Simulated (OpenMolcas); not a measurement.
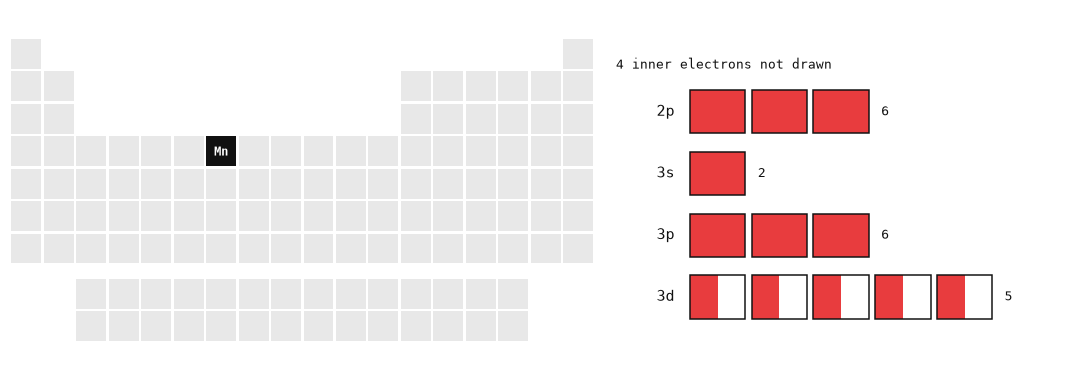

Left, the place of manganese in the periodic table; right, the outer shells of the leading configuration of the lowest level: a box for each of the 2l + 1 orbitals, shaded by the share of the shell that is filled, with the electron count at the right.

## Mn²⁺: multiconfigurational calculation

System: Mn²⁺, among 6 point charges of −1.5 e at 2.11 Å, trigonal prism (D3h), axial distortion 1.04, whose field is part of the energies.
Method: state-averaged SS-CASPT2, IPEA shift 0.25, imaginary shift 0.1 hartree, closed shells 3s 3p correlated, active space 5 electrons in the shell 3d, basis ANO-RCC-VDZP, DKH2 scalar Hamiltonian, spin-orbit coupling by RASSI with atomic mean-field integrals (OpenMolcas).

### Input file
```
&GATEWAY
Coord
1

Mn 0.0 0.0 0.0
Basis=ANO-RCC-VDZP
Group=NoSym
NoMove
AngMom=0.0 0.0 0.0
AMFI
XField
6 Angstrom 0
1.641260 0.000000 1.326034 -1.500000
-0.820630 1.421373 1.326034 -1.500000
-0.820630 -1.421373 1.326034 -1.500000
1.641260 0.000000 -1.326034 -1.500000
-0.820630 1.421373 -1.326034 -1.500000
-0.820630 -1.421373 -1.326034 -1.500000
&SEWARD
&RASSCF
FileOrb=start.orb
Symmetry=1
Spin=6
nActEl=5 0 0
Inactive=9
Ras2=5
CIRoot=1 1 1
SDav=1
CIMx=300
Iter=120 100
PrWF=0.3
OrbListing=Nothing
MaxOrb=0
>>> COPY $Project.JobIph JOB001
&RASSCF
FileOrb=start.orb
Symmetry=1
Spin=4
nActEl=5 0 0
Inactive=9
Ras2=5
CIRoot=24 24 1
SDav=24
CIMx=300
Iter=120 100
PrWF=0.3
OrbListing=Nothing
MaxOrb=0
>>> COPY $Project.JobIph JOB002
&RASSCF
FileOrb=start.orb
Symmetry=1
Spin=2
nActEl=5 0 0
Inactive=9
Ras2=5
CIRoot=75 75 1
SDav=75
CIMx=300
Iter=120 100
PrWF=0.3
OrbListing=Nothing
MaxOrb=0
>>> COPY $Project.JobIph JOB003
&RASSI
NrOfJobIphs=3 1 24 75
1
1 2 3 4 5 6 7 8 9 10 11 12 13 14 15 16 17 18 19 20 21 22 23 24
1 2 3 4 5 6 7 8 9 10 11 12 13 14 15 16 17 18 19 20 21 22 23 24 25 26 27
28 29 30 31 32 33 34 35 36 37 38 39 40 41 42 43 44 45 46 47 48 49 50 51
52 53 54 55 56 57 58 59 60 61 62 63 64 65 66 67 68 69 70 71 72 73 74 75
IphNames
JOB001
JOB002
JOB003
EJob
SpinOrbit
DIPRint=1.0
SOCoupling=1000.0
Subsets=2
Property=9
'ANGMOM' 1 'ANGMOM' 2 'ANGMOM' 3 'MLTPL  1' 1 'MLTPL  1' 2 'MLTPL  1' 3
'AMFI' 1 'AMFI' 2 'AMFI' 3
SOProperty=3
'ANGMOM' 1 'ANGMOM' 2 'ANGMOM' 3
>>> COPY JOB001 $Project.JobIph
&CASPT2
Multistate=1 1
Frozen=5
IPEA=0.25
Imaginary=0.1
MaxIter=60
WThr=0.0 0.3 0.05
PrWF=0.5
NoMix
>>> COPY JOB002 $Project.JobIph
&CASPT2
Multistate=24 1 2 3 4 5 6 7 8 9 10 11 12 13 14 15 16 17 18 19 20 21 22
23 24
NoMult
Frozen=5
IPEA=0.25
Imaginary=0.1
MaxIter=60
WThr=0.0 0.3 0.05
PrWF=0.5
NoMix
>>> COPY JOB003 $Project.JobIph
&CASPT2
Multistate=75 1 2 3 4 5 6 7 8 9 10 11 12 13 14 15 16 17 18 19 20 21 22
23 24 25 26 27 28 29 30 31 32 33 34 35 36 37 38 39 40 41 42 43 44 45 46
47 48 49 50 51 52 53 54 55 56 57 58 59 60 61 62 63 64 65 66 67 68 69 70
71 72 73 74 75
NoMult
Frozen=5
IPEA=0.25
Imaginary=0.1
MaxIter=60
WThr=0.0 0.3 0.05
PrWF=0.5
NoMix
```

The file start.orb holds starting orbitals from an earlier step. A driver script formed the levels outside the program, from RASSI's spin-orbit matrix and the CASPT2 energies (for multi-state variants, the effective Hamiltonian), averaged over the components of each term or state. The log and the time are those of the CASPT2 step.

Run as:
```bash
OMP_NUM_THREADS=1 MOLCAS_MEM=1689 MOLCAS_PROJECT=a pymolcas a.inp > a.log  # once for each step of the input, in one work folder
```

### Log (extracts)
```
--- CASPT2 ---
Orbital specifications:
      -----------------------

      Symmetry species                           1
                                                 a
      Frozen orbitals                            5
      Inactive orbitals                          4
      Active orbitals                            5
      Secondary orbitals                        20
      Deleted orbitals                           0
      Number of basis functions                 34
Type of calculation                        SS-CASPT2
      Fock operator                              state-specific
      IPEA shift                                 0.25
      Real shift                                 0.00
      Imaginary shift                            0.10
      The input orbitals will be transformed to quasi-canonical
Reference energy:       -1161.1219468358
      E2 (Non-variational):      -0.3084229834
      Shift correction:          -0.0001790593
      E2 (Variational):          -0.3086020427
      Total energy:           -1161.4305488785
      Residual norm:              0.0000000877
      Reference weight:           0.94585
      Contributions to the CASPT2 correlation energy
      Active & Virtual Only:         -0.0683348065
      One Inactive Excited:          -0.1516142962
      Two Inactive Excited:          -0.0884738807
::    CASPT2 Root  1     Total energy:  -1161.43054888
--- CASPT2 ---
Orbital specifications:
      -----------------------

      Symmetry species                           1
                                                 a
      Frozen orbitals                            5
      Inactive orbitals                          4
      Active orbitals                            5
      Secondary orbitals                        20
      Deleted orbitals                           0
      Number of basis functions                 34
Type of calculation                        SS-CASPT2
      Fock operator                              state-specific
      IPEA shift                                 0.25
      Real shift                                 0.00
      Imaginary shift                            0.10
      The input orbitals will be transformed to quasi-canonical
Reference energy:       -1160.9824563087
      E2 (Non-variational):      -0.3226092799
      Shift correction:          -0.0001903705
      E2 (Variational):          -0.3227996504
      Total energy:           -1161.3052559591
      Residual norm:              0.0000004377
      Reference weight:           0.94211
      Contributions to the CASPT2 correlation energy
      Active & Virtual Only:         -0.0754724725
      One Inactive Excited:          -0.1566692947
      Two Inactive Excited:          -0.0904675127
Reference energy:       -1160.9824563076
      E2 (Non-variational):      -0.3226045697
      Shift correction:          -0.0001886603
      E2 (Variational):          -0.3227932300
      Total energy:           -1161.3052495376
      Residual norm:              0.0000005039
      Reference weight:           0.94214
      Contributions to the CASPT2 correlation energy
      Active & Virtual Only:         -0.0754680826
      One Inactive Excited:          -0.1566689942
      Two Inactive Excited:          -0.0904674929
::    CASPT2 Root  1     Total energy:  -1161.30525596
::    CASPT2 Root  2     Total energy:  -1161.30524954
::    CASPT2 Root  3     Total energy:  -1161.30488600
::    CASPT2 Root  4     Total energy:  -1161.30483914
::    CASPT2 Root  5     Total energy:  -1161.30268220
::    CASPT2 Root  6     Total energy:  -1161.30300330
::    CASPT2 Root  7     Total energy:  -1161.30055956
::    CASPT2 Root  8     Total energy:  -1161.30057440
::    CASPT2 Root  9     Total energy:  -1161.29965832
::    CASPT2 Root 10     Total energy:  -1161.29122082
::    CASPT2 Root 11     Total energy:  -1161.28397842
::    CASPT2 Root 12     Total energy:  -1161.28398151
::    CASPT2 Root 13     Total energy:  -1161.27505280
::    CASPT2 Root 14     Total energy:  -1161.27429333
::    CASPT2 Root 15     Total energy:  -1161.27436707
::    CASPT2 Root 16     Total energy:  -1161.27142457
::    CASPT2 Root 17     Total energy:  -1161.27142375
::    CASPT2 Root 18     Total energy:  -1161.22057425
::    CASPT2 Root 19     Total energy:  -1161.22047468
::    CASPT2 Root 20     Total energy:  -1161.21497269
::    CASPT2 Root 21     Total energy:  -1161.21192343
::    CASPT2 Root 22     Total energy:  -1161.21193147
::    CASPT2 Root 23     Total energy:  -1161.21052598
::    CASPT2 Root 24     Total energy:  -1161.21052454
--- CASPT2 ---
Orbital specifications:
      -----------------------

      Symmetry species                           1
                                                 a
      Frozen orbitals                            5
      Inactive orbitals                          4
      Active orbitals                            5
      Secondary orbitals                        20
      Deleted orbitals                           0
      Number of basis functions                 34
Type of calculation                        SS-CASPT2
      Fock operator                              state-specific
      IPEA shift                                 0.25
      Real shift                                 0.00
      Imaginary shift                            0.10
      The input orbitals will be transformed to quasi-canonical
Reference energy:       -1160.9224803501
      E2 (Non-variational):      -0.3254504322
      Shift correction:          -0.0002477152
      E2 (Variational):          -0.3256981474
      Total energy:           -1161.2481784975
      Residual norm:              0.0000004124
      Reference weight:           0.93944
      Contributions to the CASPT2 correlation energy
      Active & Virtual Only:         -0.0754398065
      One Inactive Excited:          -0.1651672974
      Two Inactive Excited:          -0.0848433282
Reference energy:       -1160.9224803500
      E2 (Non-variational):      -0.3254086393
      Shift correction:          -0.0002443664
      E2 (Variational):          -0.3256530057
      Total energy:           -1161.2481333557
      Residual norm:              0.0000004271
      Reference weight:           0.93947
      Contributions to the CASPT2 correlation energy
      Active & Virtual Only:         -0.0754184488
      One Inactive Excited:          -0.1651470432
      Two Inactive Excited:          -0.0848431473
::    CASPT2 Root  1     Total energy:  -1161.24817850
::    CASPT2 Root  2     Total energy:  -1161.24813336
::    CASPT2 Root  3     Total energy:  -1161.24624121
::    CASPT2 Root  4     Total energy:  -1161.24627117
::    CASPT2 Root  5     Total energy:  -1161.24462071
::    CASPT2 Root  6     Total energy:  -1161.24445078
::    CASPT2 Root  7     Total energy:  -1161.24449026
::    CASPT2 Root  8     Total energy:  -1161.24448955
::    CASPT2 Root  9     Total energy:  -1161.24138434
::    CASPT2 Root 10     Total energy:  -1161.24129262
::    CASPT2 Root 11     Total energy:  -1161.24150994
::    CASPT2 Root 12     Total energy:  -1161.24237810
::    CASPT2 Root 13     Total energy:  -1161.24239611
::    CASPT2 Root 14     Total energy:  -1161.23651286
::    CASPT2 Root 15     Total energy:  -1161.23653206
::    CASPT2 Root 16     Total energy:  -1161.23435695
::    CASPT2 Root 17     Total energy:  -1161.23435427
::    CASPT2 Root 18     Total energy:  -1161.22723877
::    CASPT2 Root 19     Total energy:  -1161.22722576
::    CASPT2 Root 20     Total energy:  -1161.22947847
::    CASPT2 Root 21     Total energy:  -1161.22585239
::    CASPT2 Root 22     Total energy:  -1161.22220924
::    CASPT2 Root 23     Total energy:  -1161.22221590
::    CASPT2 Root 24     Total energy:  -1161.21819331
::    CASPT2 Root 25     Total energy:  -1161.21789784
::    CASPT2 Root 26     Total energy:  -1161.20620771
::    CASPT2 Root 27     Total energy:  -1161.20617241
::    CASPT2 Root 28     Total energy:  -1161.20438039
::    CASPT2 Root 29     Total energy:  -1161.20438001
::    CASPT2 Root 30     Total energy:  -1161.20615313
```

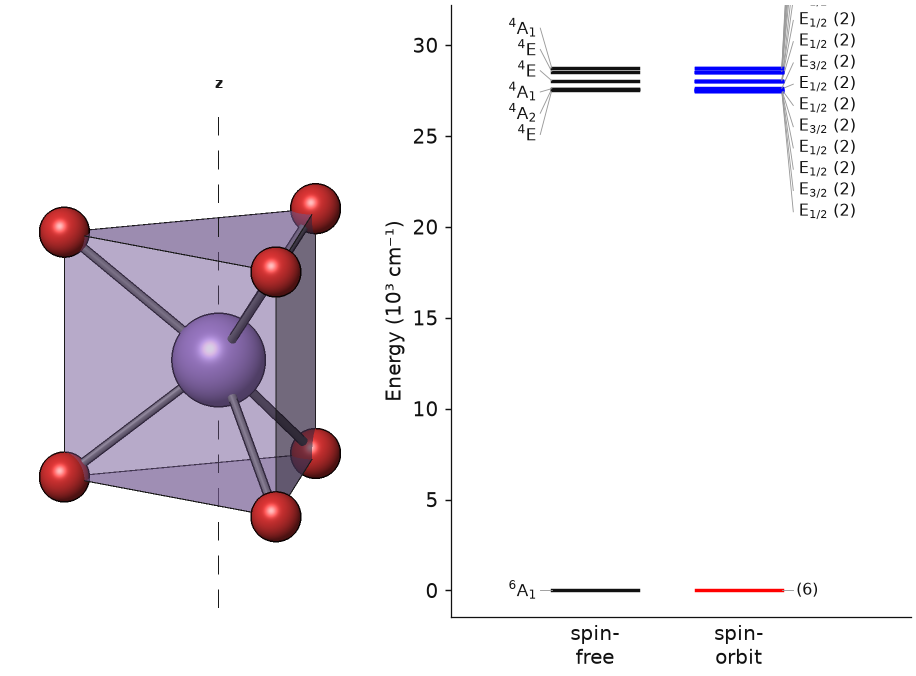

Mn²⁺ (3d⁵) among 6 point charges of −1.5 e at 2.11 Å, arranged as: trigonal prism (D3h), axial distortion 1.04, with its levels. Labels give the representation in O, Td, D4 or D3 as the site allows (double group for half-integer spin) where it could be assigned and, in brackets, the degeneracy; spin-free states, where drawn, share the zero of the spin-orbit levels. The ground level is 6-fold degenerate, 100 % from states of spin multiplicity 6. The next level lies at 27,500 cm⁻¹ (E₁/₂). The lowest spin-free state is ⁶A₁, from the free-ion S term.

### Summary

- outcome: converged
- energy of the lowest spin-free term: −1161.43055 hartree
- energy of the lowest spin-orbit level: −1161.43063 hartree
- CASPT2 correlation energy: −0.3086 hartree
- largest spread among components of a term: 70.5 cm⁻¹
- lowest reference weight: 0.931
- hardware: 1 thread of Arm Neoverse V2, 24 GiB of memory available, shared host
- wall time: 8.3 s

### Remarks

The components of ⁴E, which symmetry makes degenerate, are split by 70 cm⁻¹ in CASPT2, and those of 1 more by over 50 cm⁻¹. This is an artefact; the levels of such states rest on averages and are uncertain by about as much. Limits: point charges lack covalency, field too small at true ligand charges; small active space favours high spin, ground spin may be wrong.
